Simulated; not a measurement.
**BGeNH+ (quintet): one geometry, many settings**

What do other methods and options give for BGeNH+ (quintet) at this geometry, and how long do they take?

Method: the settings change from run to run; program: unnamed code, Gaussian basis.

27 further runs of the same task are left out: 12 that didn't finish, 15 set aside as unsound or not needed. Runs told in other sessions of the task aren't counted.

**1. What is computed**

The geometry is a PBE0/def2-TZVP stationary point (not a proven minimum) of the parent state, kept for this charge and spin. No spin-orbit coupling is included. The filled d shell of Ge may be among the frozen orbitals whatever the setting's name suggests.

4 atoms, charge 1, spin multiplicity 5.

Atoms are counted from 1 here; the program's logs count them from 0.

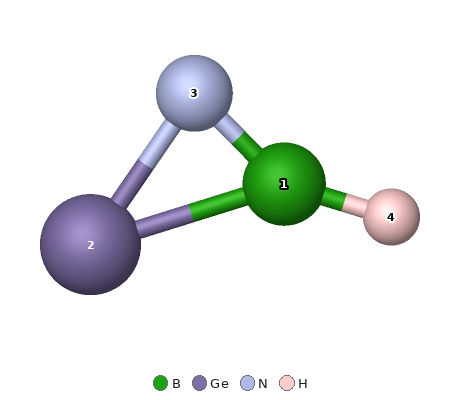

The structure; boron green, germanium purple, nitrogen light blue, hydrogen pink; atoms are numbered from 1 in the order of the file.

**2. BCCD(T) on UHF/cc-pVDZ**

in.yaml reads:

```yaml
crystal:
  periodic: [false, false, false]
  atoms:
    - {symbol: B, position_ang: [0.000000, 0.535353, 1.574476]}
    - {symbol: Ge, position_ang: [0.000000, 0.049350, -0.507987]}
    - {symbol: N, position_ang: [0.000000, -0.770467, 1.248606]}
    - {symbol: H, position_ang: [0.000000, 1.408034, 2.370817]}
basis:
  gaussian: {orbitals: cc-pVDZ}
total_charge: 1
magnetization: {spin_polarized: true, initial_magnetization: 4}
correlation: {method: bccd_t, electrons: outside_noble_gas}
```

The run is started by

```
$ dft run in.yaml --threads 1 --pin off --events-out ev --progress --plain --max-ram 2393MiB
```

The program printed:

```text
Functional definition: HF
  name "HF"
  cite "Fock, Z. Phys. 61, 126 (1930) doi:10.1007/BF01340294"
  parent pbe
  exchange = exact_x
  correlation = 0
640 factors; integrals over basis functions are off by at most 7.7e-4 eV
mean field evaluation 1: about -58624.0956 eV, gradient 2.6e1 eV
mean field evaluation 2: about -58624.2202 eV, gradient 2.6e1 eV
mean field evaluation 4: about -58629.2807 eV, gradient 3.3e0 eV
mean field evaluation 8: about -58629.6707 eV, gradient 4.7e-1 eV
mean field evaluation 16: about -58629.6842 eV, gradient 1.4e-6 eV
mean field evaluation 32: about -58629.4981 eV, gradient 2.5e0 eV
mean field evaluation 64: about -58627.2862 eV, gradient 3.1e0 eV
mean field evaluation 96: about -58627.0033 eV, gradient 3.8e-2 eV
mean field evaluation 128: about -58623.0773 eV, gradient 2.7e1 eV
mean field evaluation 160: about -58628.7071 eV, gradient 5.2e0 eV
mean field evaluation 192: about -58625.8848 eV, gradient 1.3e1 eV
mean field evaluation 224: about -58626.7922 eV, gradient 4.1e-1 eV
mean field evaluation 256: about -58624.6688 eV, gradient 1.3e0 eV
mean field -58629.68424628 eV, -2154.6011554234 hartree, gradient 1.4e-6 eV, S^2 6.026650; 7 other end points of the search recorded, 0 dependent functions left out
determinant -58629.68424628 eV, -2154.6011554234 hartree, with singles and doubles -58636.52149030 eV, -2154.8524195069 hartree
determinant -58628.18098088 eV, -2154.5459114388 hartree, with singles and doubles -58635.25989447 eV, -2154.8060567151 hartree
determinant -58627.00326772 eV, -2154.5026312786 hartree, with singles and doubles -58633.72307079 eV, -2154.7495794867 hartree
determinant -58626.79642708 eV, -2154.4950300253 hartree, with singles and doubles -58633.42649750 eV, -2154.7386806194 hartree
16 core orbitals not correlated: weight in the atoms' cores, before any rotation towards them, 0.996 or more for the frozen orbitals, at most 0.004 for the correlated occupied ones
reference -58629.68424628 eV, -2154.6011554234 hartree; 8, 4 occupied and 36, 40 virtual orbitals, 640 factors
second order -5.87114057 eV of doubles, -0.00000000 eV of singles
cycle   1  -6.81523588 eV  change    2.2e-2 eV  update   9.2e-3
cycle   2  -6.81733763 eV  change   -2.1e-3 eV  update   2.9e-3
cycle   3  -6.81653369 eV  change    8.0e-4 eV  update   1.9e-3
cycle   4  -6.81557354 eV  change    9.6e-4 eV  update   1.0e-3
cycle   5  -6.81616137 eV  change   -5.9e-4 eV  update   5.1e-4
cycle   6  -6.81619572 eV  change   -3.4e-5 eV  update   2.5e-4
cycle   7  -6.81612259 eV  change    7.3e-5 eV  update   1.4e-4
cycle   8  -6.81612189 eV  change    7.0e-7 eV  update   5.7e-5
cycle   9  -6.81610866 eV  change    1.3e-5 eV  update   2.4e-5
cycle  10  -6.81610597 eV  change    2.7e-6 eV  update   1.1e-5
perturbative correction -0.26551711 eV, -0.0097575739 hartree
Total energy: -58636.76586936 eV, -2154.8614002717 hartree
```

Run time: 14 s. Hardware: 1 thread of Arm Neoverse N1, shared host.

From the report: ⟨S²⟩ of the determinant 6.027 (pure quintet: 6.00); correlation -7.0816 eV; largest double amplitude 0.05.

**3. MRCISD+Q(relaxed)(6,5)/STO-3G**

in.yaml: that of step 2 with these lines changed.

```diff
@@ -8,5 +8,5 @@
 basis:
-  gaussian: {orbitals: cc-pVDZ}
+  gaussian: {orbitals: STO-3G}
 total_charge: 1
-magnetization: {spin_polarized: true, initial_magnetization: 4}
-correlation: {method: bccd_t, electrons: outside_noble_gas}
+magnetization: {spin_polarized: false, initial_magnetization: 4}
+correlation: {method: fic_mrcisd_q_relaxed, electrons: outside_noble_gas, active_space: {window: {electrons: 6, orbitals: 5}}}
```

Launched as before.

The program printed:

```text
Functional definition: HF
  name "HF"
  cite "Fock, Z. Phys. 61, 126 (1930) doi:10.1007/BF01340294"
  parent pbe
  exchange = exact_x
  correlation = 0
321 factors; integrals over basis functions are off by at most 8.6e-5 eV
mean field evaluation 1: about -57959.7072 eV, gradient 1.7e1 eV
mean field evaluation 2: about -57959.7444 eV, gradient 1.7e1 eV
mean field evaluation 4: about -57961.7126 eV, gradient 2.6e0 eV
mean field evaluation 8: about -57961.8255 eV, gradient 9.1e-2 eV
mean field evaluation 16: about -57961.6919 eV, gradient 1.4e0 eV
mean field evaluation 32: about -57960.8107 eV, gradient 1.2e1 eV
mean field -57961.82569055 eV, -2130.0578061911 hartree, gradient 1.3e-6 eV, S^2 6.000000; 3 other end points of the search recorded, 0 dependent functions left out
reference -57961.82569055 eV, -2130.0578061911 hartree; 24, 20 occupied and 5, 9 virtual orbitals, 321 factors
state -57961.82569055 eV, -2130.0578061911 hartree
contracted CI cycle   1: correlation 0.00000000 eV, 0.0000000000 hartree, residual 1.09e1 eV
contracted CI cycle   2: correlation -2.61172578 eV, -0.0959791521 hartree, residual 2.40e0 eV
contracted CI cycle   3: correlation -2.79357199 eV, -0.1026618770 hartree, residual 7.89e-1 eV
contracted CI cycle   4: correlation -2.81271312 eV, -0.1033653007 hartree, residual 3.33e-1 eV
contracted CI cycle   5: correlation -2.81653865 eV, -0.1035058863 hartree, residual 1.29e-1 eV
contracted CI cycle   6: correlation -2.81711175 eV, -0.1035269475 hartree, residual 4.85e-2 eV
contracted CI cycle   7: correlation -2.81720142 eV, -0.1035302426 hartree, residual 1.90e-2 eV
contracted CI cycle   8: correlation -2.81721505 eV, -0.1035307434 hartree, residual 8.16e-3 eV
contracted CI cycle   9: correlation -2.81721767 eV, -0.1035308398 hartree, residual 3.36e-3 eV
contracted CI cycle  10: correlation -2.81721808 eV, -0.1035308549 hartree, residual 1.24e-3 eV
state -57961.82569055 eV, -2130.0578061911 hartree; corrected -57964.89593568 eV, -2130.1706356187 hartree
WARN: 1 active orbitals are nearly empty or full. The corrections depend on them more than the energy does, and are more stable in an active space without them
Total energy: -57964.89593568 eV, -2130.1706356187 hartree
```

It took 2.2 s on 1 thread of Arm Neoverse N1, shared host.

From the report: 3 determinants; active occupations 2.00, 1.00, 1.00, 1.00, 1.00. The report marks this result as in doubt.

**4. MP2 on UHF/cc-pVDZ**

in.yaml reads:

```yaml
crystal:
  periodic: [false, false, false]
  atoms:
    - {symbol: B, position_ang: [0.000000, 0.535353, 1.574476]}
    - {symbol: Ge, position_ang: [0.000000, 0.049350, -0.507987]}
    - {symbol: N, position_ang: [0.000000, -0.770467, 1.248606]}
    - {symbol: H, position_ang: [0.000000, 1.408034, 2.370817]}
basis:
  gaussian: {orbitals: cc-pVDZ}
total_charge: 1
magnetization: {spin_polarized: true, initial_magnetization: 4}
correlation: {method: mp2, electrons: valence}
output: {forces: true}
```

The command is unchanged.

The program printed:

```text
Functional definition: HF
  name "HF"
  cite "Fock, Z. Phys. 61, 126 (1930) doi:10.1007/BF01340294"
  parent pbe
  exchange = exact_x
  correlation = 0
640 factors; integrals over basis functions are off by at most 7.7e-4 eV
mean field evaluation 1: about -58624.0956 eV, gradient 2.6e1 eV
mean field evaluation 2: about -58624.2202 eV, gradient 2.6e1 eV
mean field evaluation 4: about -58629.2807 eV, gradient 3.3e0 eV
mean field evaluation 8: about -58629.6707 eV, gradient 4.7e-1 eV
mean field evaluation 16: about -58629.6842 eV, gradient 1.4e-6 eV
mean field evaluation 32: about -58629.5418 eV, gradient 3.7e0 eV
mean field -58629.68424628 eV, -2154.6011554234 hartree, gradient 1.4e-6 eV, S^2 6.026650; 4 other end points of the search recorded, 0 dependent functions left out
11 core orbitals not correlated: weight in the atoms' cores, before any rotation towards them, 1.000 or more for the frozen orbitals, at most 0.000 for the correlated occupied ones
reference -58629.68424628 eV, -2154.6011554234 hartree; 13, 9 occupied and 36, 40 virtual orbitals, 640 factors
second order -6.33115942 eV of doubles, -0.00000000 eV of singles
the calculation of the forces begins
Total energy: -58636.01540570 eV, -2154.8338212406 hartree
Atom 0 at     0.000000     0.535353     1.574476 Å, force     0.000000     4.507384     1.537932 eV/Å
Atom 1 at     0.000000     0.049350    -0.507987 Å, force    -0.000000     0.650178    -2.249820 eV/Å
Atom 2 at     0.000000    -0.770467     1.248606 Å, force    -0.000000    -5.245145     0.591996 eV/Å
Atom 3 at     0.000000     1.408034     2.370817 Å, force     0.000000     0.087583     0.119892 eV/Å
Dipole moment:     0.000000     0.340606     0.359259 e Å
```

It took 5.5 s on 1 thread of Arm Neoverse N1, shared host.

From the report: ⟨S²⟩ of the determinant 6.027 (pure quintet: 6.00).

**5. CCSD(T) on UHF/6-31G**

in.yaml: that of step 4 with these lines changed.

```diff
@@ -8,6 +8,6 @@
 basis:
-  gaussian: {orbitals: cc-pVDZ}
+  gaussian: {orbitals: 6-31G, fitting: {mean_field: def2-universal-jkfit}}
 total_charge: 1
 magnetization: {spin_polarized: true, initial_magnetization: 4}
-correlation: {method: mp2, electrons: valence}
-output: {forces: true}
+correlation: {method: ccsd_t, electrons: valence, diis_vectors: 1}
+scf: {lower_state_search: full}
```

The command is unchanged.

The program printed:

```text
Functional definition: HF
  name "HF"
  cite "Fock, Z. Phys. 61, 126 (1930) doi:10.1007/BF01340294"
  parent pbe
  exchange = exact_x
  correlation = 0
436 factors; integrals over basis functions are off by at most 3.6e-2 eV
mean field evaluation 1: about -58615.2960 eV, gradient 2.4e1 eV
mean field evaluation 2: about -58618.2408 eV, gradient 1.6e1 eV
mean field evaluation 4: about -58619.9467 eV, gradient 1.6e0 eV
mean field evaluation 8: about -58620.0591 eV, gradient 1.6e-2 eV
mean field evaluation 16: about -58620.0486 eV, gradient 4.3e-1 eV
mean field evaluation 32: about -58618.5638 eV, gradient 5.8e0 eV
mean field evaluation 64: about -58619.6440 eV, gradient 2.8e0 eV
mean field evaluation 96: about -58615.4186 eV, gradient 2.2e0 eV
mean field evaluation 128: about -58619.9853 eV, gradient 1.2e0 eV
mean field evaluation 160: about -58618.3032 eV, gradient 1.8e0 eV
mean field evaluation 192: about -58615.3054 eV, gradient 8.2e0 eV
mean field evaluation 224: about -58616.3460 eV, gradient 1.3e-1 eV
mean field evaluation 256: about -58614.9343 eV, gradient 4.5e0 eV
mean field evaluation 288: about -58616.3735 eV, gradient 8.2e-1 eV
mean field evaluation 320: about -58620.0587 eV, gradient 8.4e-2 eV
mean field evaluation 352: about -58618.7108 eV, gradient 1.1e-3 eV
mean field -58620.05908278 eV, -2154.2474371890 hartree, gradient 1.7e-6 eV, S^2 6.024936; 15 other end points of the search recorded, 0 dependent functions left out
determinant -58620.05908278 eV, -2154.2474371890 hartree, with singles and doubles -58628.30666206 eV, -2154.5505301373 hartree
determinant -58618.71083060 eV, -2154.1978898352 hartree, with singles and doubles -58627.28401756 eV, -2154.5129486451 hartree
determinant -58617.28234714 eV, -2154.1453940364 hartree, with singles and doubles -58625.40762006 eV, -2154.4439923086 hartree
determinant -58617.06772079 eV, -2154.1375066634 hartree, with singles and doubles -58625.15443974 eV, -2154.4346881036 hartree
determinant -58616.82421623 eV, -2154.1285580361 hartree, with singles and doubles -58625.36009629 eV, -2154.4422458422 hartree
11 core orbitals not correlated: weight in the atoms' cores, before any rotation towards them, 1.000 or more for the frozen orbitals, at most 0.000 for the correlated occupied ones
reference -58620.05908278 eV, -2154.2474371890 hartree; 13, 9 occupied and 25, 29 virtual orbitals, 436 factors
second order -7.81463593 eV of doubles, -0.00000000 eV of singles
cycle   1  -8.24628503 eV  change    1.3e-3 eV  update   1.6e-3
cycle   2  -8.24707180 eV  change   -7.9e-4 eV  update   1.2e-3
cycle   3  -8.24664236 eV  change    4.3e-4 eV  update   5.0e-4
cycle   4  -8.24686702 eV  change   -2.2e-4 eV  update   2.2e-4
cycle   5  -8.24706410 eV  change   -2.0e-4 eV  update   1.3e-4
cycle   6  -8.24715700 eV  change   -9.3e-5 eV  update   7.6e-5
cycle   7  -8.24721316 eV  change   -5.6e-5 eV  update   4.3e-5
cycle   8  -8.24720635 eV  change    6.8e-6 eV  update   2.7e-5
perturbative correction -0.17797718 eV, -0.0065405406 hartree
Total energy: -58628.48426631 eV, -2154.5570569728 hartree
```

It took 16 s on 1 thread of Arm Neoverse N1, shared host.

From the report: ⟨S²⟩ of the determinant 6.025 (pure quintet: 6.00); correlation -8.4252 eV; T1 0.020; largest double amplitude 0.05.

**6. CCSDT(Q) on ROHF/STO-3G**

in.yaml reads:

```yaml
crystal:
  periodic: [false, false, false]
  atoms:
    - {symbol: B, position_ang: [0.000000, 0.535353, 1.574476]}
    - {symbol: Ge, position_ang: [0.000000, 0.049350, -0.507987]}
    - {symbol: N, position_ang: [0.000000, -0.770467, 1.248606]}
    - {symbol: H, position_ang: [0.000000, 1.408034, 2.370817]}
basis:
  gaussian: {orbitals: STO-3G}
total_charge: 1
magnetization: {spin_polarized: false, initial_magnetization: 4}
correlation: {method: ccsdt_q, electrons: valence, diis_vectors: 1}
scf: {lower_state_search: light}
```

Same command.

The program printed:

```text
Functional definition: HF
  name "HF"
  cite "Fock, Z. Phys. 61, 126 (1930) doi:10.1007/BF01340294"
  parent pbe
  exchange = exact_x
  correlation = 0
429 factors; integrals over basis functions are off by at most 3.7e-8 eV
mean field evaluation 1: about -57959.7051 eV, gradient 1.7e1 eV
mean field evaluation 2: about -57959.7467 eV, gradient 1.7e1 eV
mean field evaluation 4: about -57961.7124 eV, gradient 2.6e0 eV
mean field evaluation 8: about -57961.8258 eV, gradient 9.1e-2 eV
mean field evaluation 16: about -57960.8087 eV, gradient 1.2e1 eV
mean field evaluation 32: about -57954.5080 eV, gradient 1.0e1 eV
mean field evaluation 64: about -57958.0537 eV, gradient 6.5e-1 eV
mean field evaluation 96: about -57956.3293 eV, gradient 3.1e-2 eV
mean field evaluation 128: about -57953.8742 eV, gradient 5.9e-2 eV
mean field evaluation 160: about -57958.2947 eV, gradient 3.4e0 eV
mean field evaluation 192: about -57961.8260 eV, gradient 1.1e-3 eV
mean field evaluation 224: about -57958.3678 eV, gradient 1.2e-3 eV
mean field evaluation 256: about -57958.0936 eV, gradient 9.5e-4 eV
mean field -57961.82599147 eV, -2130.0578172497 hartree, gradient 1.4e-6 eV, S^2 6.000000; 5 other end points of the search recorded, 0 dependent functions left out
mean field evaluation 288: about -57960.7305 eV, gradient 8.9e-1 eV
determinant -57961.82599147 eV, -2130.0578172497 hartree, with singles and doubles -57964.85877028 eV, -2130.1692698154 hartree
determinant -57960.33341214 eV, -2130.0029659711 hartree, with singles and doubles -57963.92452199 eV, -2130.1349368240 hartree
determinant -57958.36781231 eV, -2129.9307315099 hartree, with singles and doubles -57961.70674699 eV, -2130.0534350960 hartree
11 core orbitals not correlated: weight in the atoms' cores, before any rotation towards them, 1.000 or more for the frozen orbitals, at most 0.000 for the correlated occupied ones
reference -57961.82599147 eV, -2130.0578172497 hartree; 13, 9 occupied and 5, 9 virtual orbitals, 429 factors
second order -2.17912153 eV of doubles, -0.09696387 eV of singles
cycle   1  -2.70024977 eV  change   -4.2e-1 eV  update   8.3e-2
cycle   2  -3.00560868 eV  change   -3.1e-1 eV  update   4.0e-2
cycle   3  -3.07001860 eV  change   -6.4e-2 eV  update   2.3e-2
cycle   4  -3.11503263 eV  change   -4.5e-2 eV  update   1.3e-2
cycle   5  -3.12214894 eV  change   -7.1e-3 eV  update   1.0e-2
cycle   6  -3.13412904 eV  change   -1.2e-2 eV  update   7.6e-3
cycle   7  -3.14078455 eV  change   -6.7e-3 eV  update   6.0e-3
cycle   8  -3.14587569 eV  change   -5.1e-3 eV  update   4.9e-3
cycle   9  -3.14899627 eV  change   -3.1e-3 eV  update   4.1e-3
cycle  10  -3.15166676 eV  change   -2.7e-3 eV  update   3.1e-3
cycle  11  -3.15342752 eV  change   -1.8e-3 eV  update   2.6e-3
cycle  12  -3.15477511 eV  change   -1.3e-3 eV  update   2.2e-3
cycle  13  -3.15572782 eV  change   -9.5e-4 eV  update   1.8e-3
cycle  14  -3.15653111 eV  change   -8.0e-4 eV  update   1.4e-3
cycle  15  -3.15707574 eV  change   -5.4e-4 eV  update   1.3e-3
cycle  16  -3.15751025 eV  change   -4.3e-4 eV  update   1.1e-3
cycle  17  -3.15784034 eV  change   -3.3e-4 eV  update   8.7e-4
cycle  18  -3.15811454 eV  change   -2.7e-4 eV  update   7.3e-4
cycle  19  -3.15830306 eV  change   -1.9e-4 eV  update   6.7e-4
cycle  20  -3.15846338 eV  change   -1.6e-4 eV  update   5.5e-4
cycle  21  -3.15858788 eV  change   -1.2e-4 eV  update   4.4e-4
cycle  22  -3.15868980 eV  change   -1.0e-4 eV  update   3.9e-4
cycle  23  -3.15876232 eV  change   -7.3e-5 eV  update   3.6e-4
cycle  24  -3.15882722 eV  change   -6.5e-5 eV  update   2.9e-4
cycle  25  -3.15887711 eV  change   -5.0e-5 eV  update   2.4e-4
cycle  26  -3.15891786 eV  change   -4.1e-5 eV  update   2.2e-4
cycle  27  -3.15894839 eV  change   -3.1e-5 eV  update   1.9e-4
cycle  28  -3.15897649 eV  change   -2.8e-5 eV  update   1.5e-4
cycle  29  -3.15899740 eV  change   -2.1e-5 eV  update   1.4e-4
cycle  30  -3.15901504 eV  change   -1.8e-5 eV  update   1.3e-4
cycle  31  -3.15902882 eV  change   -1.4e-5 eV  update   1.0e-4
cycle  32  -3.15904153 eV  change   -1.3e-5 eV  update   8.7e-5
cycle  33  -3.15905071 eV  change   -9.2e-6 eV  update   8.1e-5
cycle  34  -3.15905893 eV  change   -8.2e-6 eV  update   7.2e-5
cycle  35  -3.15906542 eV  change   -6.5e-6 eV  update   5.8e-5
cycle  36  -3.15907143 eV  change   -6.0e-6 eV  update   5.1e-5
cycle  37  -3.15907565 eV  change   -4.2e-6 eV  update   4.8e-5
cycle  38  -3.15907971 eV  change   -4.1e-6 eV  update   4.1e-5
cycle  39  -3.15908292 eV  change   -3.2e-6 eV  update   3.4e-5
cycle  40  -3.15908583 eV  change   -2.9e-6 eV  update   3.1e-5
cycle  41  -3.15908790 eV  change   -2.1e-6 eV  update   2.9e-5
cycle  42  -3.15909000 eV  change   -2.1e-6 eV  update   2.3e-5
cycle  43  -3.15909157 eV  change   -1.6e-6 eV  update   2.0e-5
cycle  44  -3.15909304 eV  change   -1.5e-6 eV  update   1.9e-5
cycle  45  -3.15909412 eV  change   -1.1e-6 eV  update   1.7e-5
cycle  46  -3.15909524 eV  change   -1.1e-6 eV  update   1.3e-5
cycle  47  -3.15909607 eV  change   -8.4e-7 eV  update   1.2e-5
cycle  48  -3.15909683 eV  change   -7.5e-7 eV  update   1.2e-5
cycle  49  -3.15909742 eV  change   -6.0e-7 eV  update   9.5e-6
cycle  50  -3.15909803 eV  change   -6.1e-7 eV  update   8.1e-6
cycle  51  -3.15909842 eV  change   -3.9e-7 eV  update   7.7e-6
cycle  52  -3.15909883 eV  change   -4.1e-7 eV  update   6.9e-6
cycle  53  -3.15909918 eV  change   -3.5e-7 eV  update   5.5e-6
cycle  54  -3.15909950 eV  change   -3.1e-7 eV  update   5.0e-6
cycle  55  -3.15909971 eV  change   -2.1e-7 eV  update   4.8e-6
cycle  56  -3.15909995 eV  change   -2.4e-7 eV  update   3.9e-6
cycle  57  -3.15910011 eV  change   -1.6e-7 eV  update   3.3e-6
cycle  58  -3.15910032 eV  change   -2.1e-7 eV  update   3.2e-6
cycle  59  -3.15910041 eV  change   -8.7e-8 eV  update   2.8e-6
cycle  60  -3.15910056 eV  change   -1.5e-7 eV  update   2.3e-6
perturbative correction -0.00132295 eV, -0.0000486176 hartree
Total energy: -57964.98641498 eV, -2130.1739606715 hartree
```

Run time: 22 s. Hardware: 1 thread of Arm Neoverse N1, shared host; peak memory 0.38 GiB.

From the report: correlation -3.1604 eV; T1 0.020; largest double amplitude 0.08.

**7. MP2 on UHF/cc-pVDZ**

in.yaml reads:

```yaml
crystal:
  periodic: [false, false, false]
  atoms:
    - {symbol: B, position_ang: [0.000000, 0.535353, 1.574476]}
    - {symbol: Ge, position_ang: [0.000000, 0.049350, -0.507987]}
    - {symbol: N, position_ang: [0.000000, -0.770467, 1.248606]}
    - {symbol: H, position_ang: [0.000000, 1.408034, 2.370817]}
basis:
  gaussian: {orbitals: cc-pVDZ}
total_charge: 1
magnetization: {spin_polarized: true, initial_magnetization: 4}
correlation: {method: mp2, electrons: outside_noble_gas}
```

The command is unchanged.

The program printed:

```text
Functional definition: HF
  name "HF"
  cite "Fock, Z. Phys. 61, 126 (1930) doi:10.1007/BF01340294"
  parent pbe
  exchange = exact_x
  correlation = 0
640 factors; integrals over basis functions are off by at most 7.7e-4 eV
mean field evaluation 1: about -58624.0956 eV, gradient 2.6e1 eV
mean field evaluation 2: about -58624.2202 eV, gradient 2.6e1 eV
mean field evaluation 4: about -58629.2807 eV, gradient 3.3e0 eV
mean field evaluation 8: about -58629.6707 eV, gradient 4.7e-1 eV
mean field evaluation 16: about -58629.6842 eV, gradient 1.4e-6 eV
mean field evaluation 32: about -58629.5418 eV, gradient 3.7e0 eV
mean field -58629.68424628 eV, -2154.6011554234 hartree, gradient 1.4e-6 eV, S^2 6.026650; 4 other end points of the search recorded, 0 dependent functions left out
16 core orbitals not correlated: weight in the atoms' cores, before any rotation towards them, 0.996 or more for the frozen orbitals, at most 0.004 for the correlated occupied ones
reference -58629.68424628 eV, -2154.6011554234 hartree; 8, 4 occupied and 36, 40 virtual orbitals, 640 factors
second order -5.87114057 eV of doubles, -0.00000000 eV of singles
Total energy: -58635.55538685 eV, -2154.8169158599 hartree
```

It took 3.1 s on 1 thread of Arm Neoverse N1, shared host.

From the report: ⟨S²⟩ of the determinant 6.027 (pure quintet: 6.00).

(Continued in part 2 of 2.)
